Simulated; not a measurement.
# Charge state +1 of Ag_Ca in CaO (Fm-3m), part 2 of 2

How does the lattice of CaO (Fm-3m) respond to Ag_Ca at charge +1, and which states lie at the filling edge? The model is a cell of 54 host atoms with 1 Ca taken out and 1 Ag put in.

Plane-wave PAW DFT, r2SCAN; relaxation and single points of a defect supercell at fixed charge in a uniform background.

So far: The starting structure; Geometry, r2SCAN; Relaxing the atoms.

## 4. Single point

Level of this step: plane-wave PAW DFT, r2SCAN; single point of a charged defect supercell on the structure relaxed with r2SCAN; PAW set soft_1.

Defect states can disperse in a cell of this size, so the energy is taken again at a 2×2×2 shifted mesh, on the relaxed structure. This run also reports how far each state near the gap is spread.

The sampling is now a 2×2×2 shifted mesh.

The input, qp1.point/input.yaml:

```yaml
crystal:
  checkpoint: "../qp1.relax_smeared.run"
  host: checkpoint
total_charge: 1
basis:
  ecutwfc: 500
  xc_grid: 2
hamiltonian:
  xc: r2scan
  pseudopotentials: { kind: paw, paw: { folder: soft_1 } }
kpoints:
  mp_grid: { grid: [2, 2, 2], shift: [0.5, 0.5, 0.5] }
scf:
  occupations: { method: fermi_dirac, width: 0.01 }
  max_iter: 80
output:
  forces: true
  eigenvalues: true
  charged_corrections:
    epsilon: 3.85
    static_epsilon: 16.67
    defect_position: [0.666667, 0.666667, 0.333333]
  eigenstates: { localisation: true }
  populations: true
  band_densities: [{ bands: [v1, v1] }, { bands: [c1, c1] }]
  write_density: true
  write_potential: true
  volumetric_format: npy
checkpoint:
  read: "../qp1.relax_smeared.run"
  write: "../qp1.point.run"
  compress: false
  write_wavefunctions: false
  write_every: 100000
```

Run with:

```
> dft run input.yaml --threads 4 --pin off --max-ram 15073MiB --backend cpu --events-out ev --progress --plain --runs-dir out
```

Numbers of over 12 decimals in the logs are rounded to 6 here.

The program printed:

```text
[...]
crystal.checkpoint: the structure is that of <dir>, a `relax` run, at its step 11: its result, under r2scan at a charge of 1 e; 54 atoms read, 0 with a starting moment; crystal.structure_sha256 for this input is
[...]
Crystal: 54 atoms, lattice volume = 744.345 Å³
Basis set: ecut = 500 eV, 18883 PW (Γ), exchange–correlation on 150×150×150 points (8 copies of the dense FFT grid, shifted against one another)
Bands: 274, of which v1, the nominal top of the filled ones, is band 220 counted from 1 (219 counted from 0)
Symmetry: 1 space group operations
[...]
k-points: 4 of 8 (time reversal used)
[...]
Stability of the state it starts from, as read at its close in the unpolarized treatment: not read negative (Ritz values of 1 − χ₀K, real part plus size of imaginary part, from 1.0 to 1.4, by its mixing steps under no symmetry)
[...]
SCF iter   8: F=-70424.277887 eV  HF=-70424.277887 eV  |F-HF|=1.41e-9  |Δ(HF+E_count)|=   4.05e-8  Δρ=1.53e-6  dr2=1.20e-8  dr2_τ=1.13e-9  ethr=2.27e-11  ⟨swp⟩=21.0  Hψ=8909  notcnv=0
SCF 1 converged in 8 iterations: F = -70424.277887 eV  dr2 = 1.20e-8
[...]
SCF converged after 8 iterations
Free energy (F): -70424.277887 eV
[...]
Internal energy: -70424.277887 eV  (E = F + TS)
E sigma→0 (E₀):  -70424.277887 eV
Fermi energy:    7.919141 eV
[...]
--- Forces (eV/Å), atoms counted from 1 ---
  atom   1  Ca    -0.00411909     0.02360374     0.00555526
  atom   2  O     -0.00601984    -0.00107413    -0.00036176
  [... 6 atoms left out ...]
  atom   9  Ca    -0.00875303     0.00357085     0.00024846
  [... 3 atoms left out ...]
  atom  13  Ca    -0.00680576    -0.00118019     0.00246428
  [... 14 atoms left out ...]
  atom  28  O     -0.00469205     0.02713643     0.01165836
  [... 3 atoms left out ...]
  atom  32  O     -0.02284645     0.00952824     0.02861410
  [... 1 atom left out ...]
  atom  34  O     -0.00554233     0.00065330     0.00106766
  [... 9 atoms left out ...]
  atom  44  O      0.00662413    -0.00111563     0.00046237
  atom  45  Ca    -0.00348116     0.00129839    -0.00000473
  atom  46  O      0.02059193    -0.01162068    -0.03419503
  [... 3 atoms left out ...]
  atom  50  O      0.00653985    -0.02867609    -0.01050348
  atom  51  Ag    -0.00088286    -0.00188300    -0.00041609
  [... 3 atoms left out ...]
  max |Σ_I F_I| component: 1.68e-2 eV/Å
--- Charged-cell corrections in eV (Makov–Payne, q = +1.000 e, ε = 3.850 of the electrons, 16.670 with the ions) ---
[...]
E_corr1          = +0.595995  (monopole, q²α_M/2εL)
  F Makov-Payne    = n/a  (the rows are of the electrons' constant alone; dft place-levels tells what screens the charge)
[...]
--- Band table (eV) ---
[...]
[... further k-points left out ...]
--- Löwdin populations: 54 sites ---
  site symbol       q [e]
     0     Ca      8.3314
     1      O      7.3618
  [... 6 atoms left out ...]
     8     Ca      8.3312
  [... 3 atoms left out ...]
    12     Ca      8.3312
  [... 14 atoms left out ...]
    27      O      7.2601
  [... 3 atoms left out ...]
    31      O      7.2604
  [... 1 atom left out ...]
    33      O      7.1176
  [... 9 atoms left out ...]
    43      O      7.1176
    44     Ca      8.3313
    45      O      7.2603
  [... 3 atoms left out ...]
    49      O      7.2602
    50     Ag     17.8933
  [... 3 atoms left out ...]
  spilling = 0.017208 (of n_electrons = 440.000000)
--- Band densities, each state counted as filled ---
  window                                       electrons  max residual (eV)  cut levels
  bands: [v1, v1]                               2.000000             2.7e-9           0
  bands: [c1, c1]                               2.000000             2.0e-4           0
```

Run time: 41 s. Hardware: 4 threads of Intel Xeon 6975P-C (Granite Rapids), shared host; peak memory 4.9 GiB; 2.6 min of CPU time.

Under r2SCAN at a 2×2×2 shifted mesh the largest force component on this structure is 0.03 eV/Å.

States next to the filling edge at the first k-point, on the run's own zero (eigenstates.tsv). The participation number counts the atoms that a state is spread over, of 54; bands count from 0.

```
spin  band  energy (eV)  occupation  participation  largest share on  share
both   214        7.213        2.00           19.3               O14   0.09
both   215        7.214        2.00           21.3               O24   0.08
both   216        7.319        2.00           24.5                O8   0.06
both   217        7.437        2.00           26.3               O52   0.05
both   218        7.463        2.00           23.1               O52   0.06
both   219        7.687        2.00            6.9              Ag51   0.22
both   220        8.163        0.00            5.9              Ag51   0.32
both   221       12.327        0.00           44.2               Ca7   0.03
both   222       12.335        0.00           43.7               Ca7   0.04
both   223       12.363        0.00           42.4               Ca5   0.03
both   224       12.779        0.00           40.8               Ca7   0.05
```

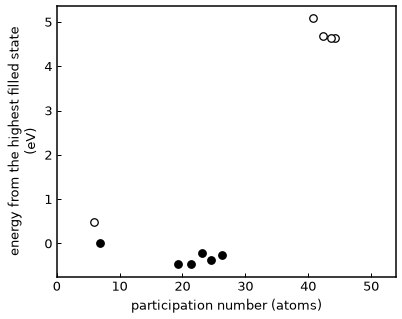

States next to the filling edge at the first k-point: energy against spread. Filled marks are occupied, open marks empty.

Under r2SCAN at the first k-point of a 2×2×2 shifted mesh, the highest filled state is spread over 7 of 54 atoms, and the lowest empty one, 0.48 eV above it, is spread over 6 of 54 atoms.

Löwdin populations of the atoms near the centre, and their excess over far atoms of the same element, which can also hold differences between inequivalent host sites (the log counts sites from 0):

```
atom  distance from the centre (Å)  electrons  excess
Ag51                          0.01     17.893       -
 O44                          2.07      7.118  -0.243
 O34                          2.08      7.118  -0.243
 O28                          2.45      7.260  -0.101
 O46                          2.45      7.260  -0.101
 O50                          2.46      7.260  -0.101
 O32                          2.46      7.260  -0.100
 Ca9                          3.38      8.331  -0.002
```

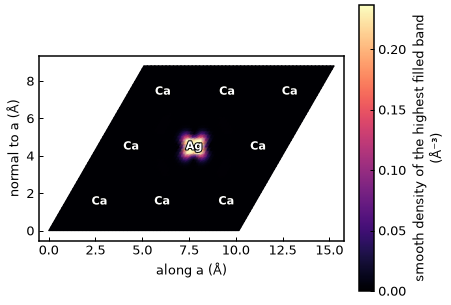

Smooth density of the highest filled band in the ac plane at fractional y = 0.667, through the centre, with atoms of Ca and Ag within 0.45 Å of it.

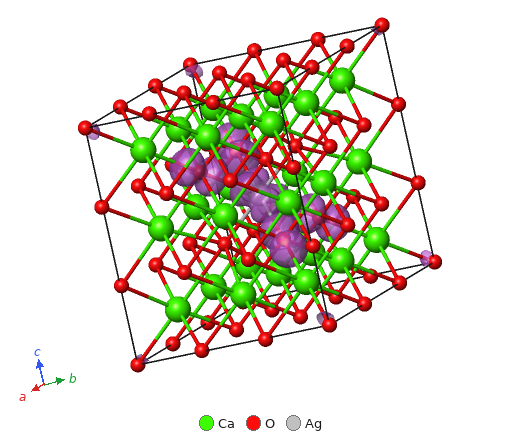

Surface of smooth density of the highest filled band = 0.036 Å⁻³, which holds about 70 % of the integral of its size. Bonds to atoms that aren't drawn are left out.

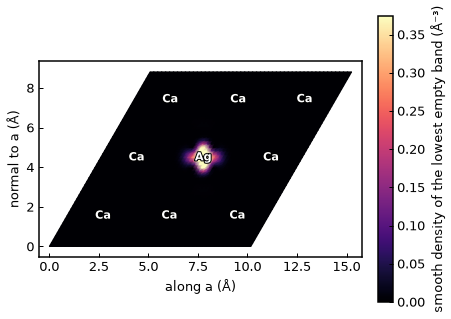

Smooth density of the lowest empty band in the ac plane at fractional y = 0.667, through the centre, with atoms of Ca and Ag within 0.45 Å of it.

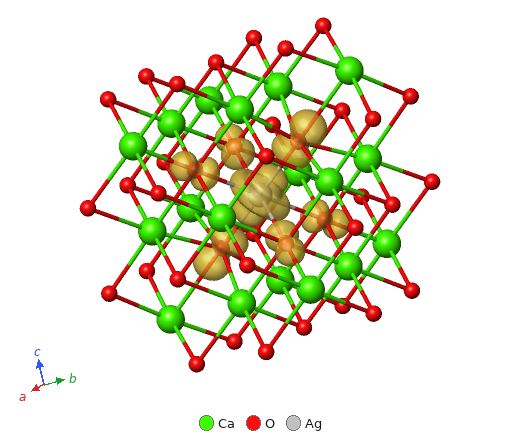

Surface of smooth density of the lowest empty band = 0.042 Å⁻³, which holds about 70 % of the integral of its size. Atoms within 5.5 Å of the centre are drawn.

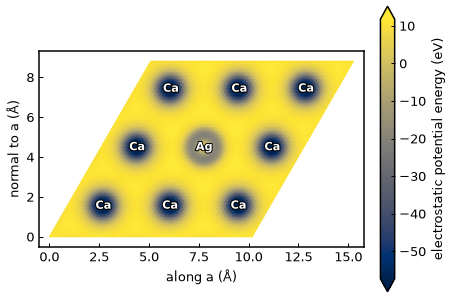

Electrostatic potential energy in the ac plane at fractional y = 0.667, through the centre, with atoms of Ca and Ag within 0.45 Å of it. With pseudopotentials it is smooth inside the atoms' cores, unlike the true potential.

From the caveats of place-levels on the r2SCAN run of this state at a 2×2×2 shifted mesh, each cut to its opening words:

- charge +1: its alignment with the host at atomic sites is doubtful: the cell is too small to show whether the defect's potential has decayed: take a larger one

## 5. Summary of results

```
charge                                                                 : +1
total moment                                                           : none, the run has no spin polarisation
energy over the lowest state of this charge, uncorrected               : 0.27 eV
energy gained in the first finished relaxation of this state as set up : 0.92 eV, from the randomly displaced start
largest displacement from the ideal sites                              : 0.32 Å
neighbours of Ag51                                                     : O 2.08, O 2.08, O 2.46, O 2.46, O 2.46, O 2.46 Å
correction by place-levels, image charge and alignment (r2SCAN)        : 0.26 eV
move of Ag51 off its site                                              : 0.00 Å
highest filled state at the first k-point                              : spread over 7 of 54 atoms
lowest empty state at the first k-point                                : 0.48 eV above it, spread over 6 of 54 atoms
```

**Reading.** At charge +1 the cell relaxes by 0.92 eV from its start (a figure that depends in part on that start) in its first finished relaxation; after the last one (r2SCAN) atoms stand up to 0.32 Å from the ideal sites; at the first k-point the highest filled state is spread over 7 of 54 atoms and the lowest empty one lies 0.48 eV above it. place-levels (r2SCAN) holds charge +1 at 2 μB (lowest) and 0 μB (0.27 eV over the lowest), and puts (+1/0) at 0.49 eV above the valence top, with a gap of 4.20 eV. Another run of this charge, with another spin or start, lies 0.27 eV lower under r2SCAN at a 2×2×2 shifted mesh, so this is not the ground state. The energy fell by 0.923 eV from the randomly displaced start; against the sites as typed, O34 ends farthest off, by 0.32 Å, once the mean shift is taken out. Fixed occupations did not converge here, and a width of 0.01 eV did. Limits: r2SCAN makes the gap too small and tends to spread out bound carriers; spin–orbit coupling, which can matter with heavy atoms, is left out.

[Logs are printed without paths, hosts, clocks, repeated set-up lines and the standing remarks that a program may print on its own settings, such as how far it seeks lower states.]

[Hosts, paths, dates, database ids (printed as entryN), source tags and the programs' standing remarks are cut or masked in the printed files.]

[A defect's name tells the site on which it was built; relaxed atoms can leave that site.]

[For some hosts the program warned that the k-mesh of the response run may be too coarse for force constants and the static dielectric constant; such warnings are not shown here.]
